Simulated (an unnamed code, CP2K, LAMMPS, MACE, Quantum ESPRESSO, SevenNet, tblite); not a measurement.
**How stiff is glassy 62GeO2-38BaO (mol %) (76 atoms)? Programs compared**

How stiff is glassy 62GeO2-38BaO (mol %) (76 atoms) under an even change of volume, and do other programs and learned potentials give the same pressure and slope as plane waves?

Results are calculated, not measured.

### 1. The cell

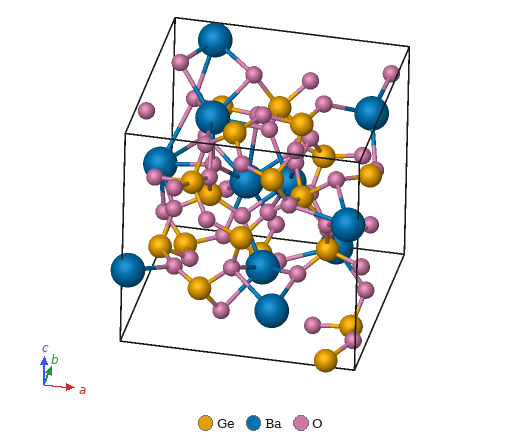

The cell (germanium orange, barium blue, oxygen pink). Bonds to atoms that aren't drawn are left out.

The cell holds 76 atoms (18 Ge, 11 Ba and 47 O), with edges of 10.78, 10.78 and 10.78 Å. Recipe: 76 atoms (18 Ge, 11 Ba, 47 O) placed at random at 4.59 g/cm³, melted at 4000 K for 10 ps at fixed volume with the Morse and Coulomb pair potential with partial charges (Pedone, Malavasi, Menziani, Cormack and Segre, J. Phys. Chem. B 110, 11780 (2006)). Quenched from 4000 K to 300 K at 20 K/ps and fixed volume, held 10 ps at zero pressure, then minimised at fixed cell. Then the atoms were relaxed with MACE MPA-0 medium in the fixed cell.

Bonds by pair of elements; cutoffs follow the first minimum of g(r), held within bounds set by covalent radii, and pairs that aren't listed don't count as bonded:

```csv
pair A-B,cutoff (Å),bonds,mean length (Å),spread (Å),shortest (Å),B about A,A about B
O-Ge,2.27,76,1.81,0.061,1.71,1.62,4.22
O-Ba,3.29,73,2.83,0.194,2.50,1.55,6.64
```

The cutoff for O-Ba falls short of the minimum of g(r), so counts run low and odd coordinations can be artefacts.

### 2. The reference input

Quantum ESPRESSO 7.5: Kohn-Sham DFT, PBE, SSSP efficiency 1.3.0 pseudopotentials, plane waves. Its input, pw.in, for the unchanged cell:

```
&control
  calculation = 'scf'
  pseudo_dir = './pseudo'
  outdir = './tmp'
  disk_io = 'none'
  tprnfor = .true.
  tstress = .true.
/
&system
  ibrav = 0
  nat = 76
  ntyp = 3
  ecutwfc = 60
  ecutrho = 480
  nosym = .true.
  occupations = 'smearing'
  smearing = 'fd'
  degauss = 0.003675
/
&electrons
  conv_thr = 3.8e-07
  electron_maxstep = 100
  mixing_beta = 0.4
  mixing_mode = 'plain'
  diagonalization = 'david'
/
ATOMIC_SPECIES
Ge 72.630 Ge.upf
Ba 137.327 Ba.upf
O 15.999 O.upf
CELL_PARAMETERS angstrom
10.77991 0.00000 0.00000
0.00000 10.77991 0.00000
0.00000 0.00000 10.77991
ATOMIC_POSITIONS crystal
Ge 0.50161 0.76457 0.76691
Ge 0.62649 0.01807 0.85465
Ge 0.22989 0.89168 0.66132
Ge 0.47773 0.13115 0.49178
[... 70 atom lines left out ...]
O 0.23920 0.98682 0.21478
O 0.72966 0.56284 0.92981
K_POINTS gamma
```

```console
$ OMP_NUM_THREADS=1 mpirun -np 4 pw.x -in pw.in > output.txt
```

It took 6.4 min on 4 MPI ranks of Arm Neoverse V2, shared host; peak memory 3.9 GiB; 25 min of CPU time.

It converged with an r.m.s. force component of 0.086 eV/Å and a pressure of -0.72 GPa.

### 3. Levels of theory

Every level solves the same cells as single points. CPU time is summed over a level's finished runs, on a host shared with the other runs, so it is rough; the force column is the median over cells of the r.m.s. difference of force components from the reference.

| level | basis or training data | k-points | runs finished | CPU time | peak memory (GiB) | force difference (meV/Å) |
| --- | --- | --- | --- | --- | --- | --- |
| QE, PBE | plane waves, SSSP efficiency, 60/480 Ry | Γ | 3 of 3 | 81 min | 4.0 | reference |
| CP2K double zeta, PBE | DZVP-UZH, GTH-PBE potentials, 600 Ry | Γ | 3 of 3 | - | - | 99 |
| CP2K double zeta, r2SCAN | DZVP-UZH, GTH-SCAN potentials, 600 Ry | Γ | 3 of 3 | - | - | 614 |
| MACE MPA-0 medium | trained on PBE(+U) plane-wave data | - | 3 of 3 | - | - | 84 |
| SevenNet l3i5 | trained on PBE(+U) plane-wave data | - | 3 of 3 | - | - | 57 |

Runs without a converged result: tblite GFN1-xTB, 3 single points (refused). A level enters a table below only where it finished every cell that the table needs.

The reference's own r.m.s. force component runs from 84 to 88 meV/Å over these cells. MACE MPA-0 medium relaxed the atoms, so in the cells that it relaxed its own forces are small, and its entry isn't an independent test there.

### 4. Pressure against volume

The cell is scaled evenly, and at each volume MACE MPA-0 medium relaxes the atoms again before the single points. The unchanged volume is 16.483 Å³ an atom. Pressures in GPa:

```csv
level,-3 %,0,+3 %
"QE, PBE",0.58,-0.72,-1.92
"CP2K double zeta, PBE",2.70,1.32,0.06
"CP2K double zeta, r2SCAN",-7.62,-8.61,-9.52
MACE MPA-0 medium,1.19,-0.17,-1.43
SevenNet l3i5,0.83,-0.52,-1.75
```

Energy less that of the unchanged cell at the same level, in meV an atom:

```csv
level,-3 %,+3 %
"QE, PBE",0.66,3.29
"CP2K double zeta, PBE",1.95,1.20
"CP2K double zeta, r2SCAN",-8.77,11.67
MACE MPA-0 medium,1.32,2.44
SevenNet l3i5,-0.06,3.83
```

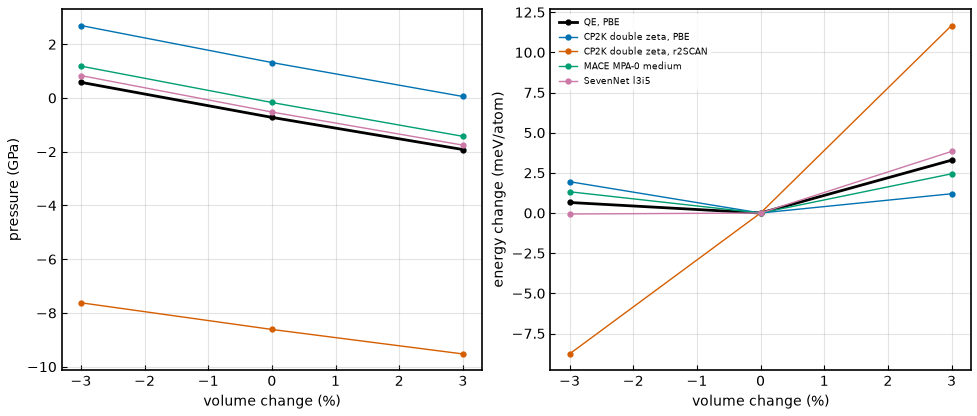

Pressure and energy against volume, by level.

### 5. Moduli

From the three volumes nearest the unchanged one: B from the slope of pressure against ln V and from the curvature of the energy, the pressure that the slope of the energy implies, and the volume change at which the printed pressure crosses zero (a dash if it doesn't within the range).

```csv
level,B from pressures (GPa),B from energies (GPa),printed pressure (GPa),pressure from energies (GPa),zero pressure at (%)
"QE, PBE",41.7,42.6,-0.72,-0.43,-1.7
"CP2K double zeta, PBE",44.0,34.0,1.32,0.12,-
"CP2K double zeta, r2SCAN",31.7,31.3,-8.61,-3.31,-
MACE MPA-0 medium,43.5,40.7,-0.17,-0.18,-0.4
SevenNet l3i5,43.1,40.7,-0.52,-0.63,-1.2
```

As a check by hand on the reference: from -3 to +3 % the pressure falls by 2.50 GPa while ln V grows by 0.0600, a ratio of 41.7 GPa.

Gap between the highest filled and the lowest empty level on the runs' k-points, in eV:

```csv
level,-3 %,0,+3 %
"QE, PBE",2.23,2.15,2.07
"CP2K double zeta, PBE",2.11,2.03,1.94
"CP2K double zeta, r2SCAN",2.61,2.52,2.41
```

### 6. Outcome

The plane-wave reference (PBE) gives a bulk modulus of 41.7 GPa from its pressures, at a volume where its pressure is -0.72 GPa; that pressure crosses zero at -1.7 %. Other programs at PBE: CP2K double zeta, PBE 44.0 GPa (+6 %); its pressure lies +2.04 GPa from the reference's. Other functionals: CP2K double zeta, r2SCAN 31.7 GPa (-24 %); its pressure lies -7.89 GPa from the reference's.

Learned potentials: MACE MPA-0 medium 43.5 GPa (+4 %) and SevenNet l3i5 43.1 GPa (+3 %); their pressures lie +0.20 to +0.55 GPa from the reference's. The moduli are read at one volume but at unlike pressures, and a cell under tension is as a rule softer than one under compression. Moduli from the energies run from 31 to 43 GPa and part from those from pressures by as much as -23 % (CP2K double zeta, PBE); they rest on small differences of energy, and for levels other than MACE MPA-0 medium they hold the work of leftover forces. Printed pressure and the slope of the energy part noticeably for CP2K double zeta, r2SCAN; the atoms move along a path that isn't these levels' own, so their forces do work along it, and an error in the stress can't be told from that. The reference's gap falls as the cell grows, from 2.23 eV at -3 % to 2.07 eV at +3 %.

**Limits.** The atoms follow MACE MPA-0 medium, not each level's own minimum, so these moduli only approach relaxed ones and hang on that choice. Three points at finite strain give rough moduli, at the given volume rather than at zero pressure. Pressures at a fixed plane-wave cutoff or in a small atom-centred basis hold some basis error. The quench rate of 20 K/ps is many orders above laboratory rates, so the cell is likely richer in defects and strain than a real sample. The reference samples only Γ, in a cell whose shortest periodic width is 11 Å. Spin–orbit coupling is left out, which matters for the levels of the heavy elements. The reference isn't exact: its cutoffs and mesh weren't converged further here. Where levels are smeared, the DFT runs use Fermi–Dirac occupations at 580 K (0.05 eV), and energies are free energies.

[Logs are printed without paths, hosts, clocks, repeated set-up lines and the standing remarks that a program may print on its own settings, such as how far it seeks lower states.]

[Hosts, paths, dates, database ids (printed as entryN), source tags and the programs' standing remarks are cut or masked in the printed files.]
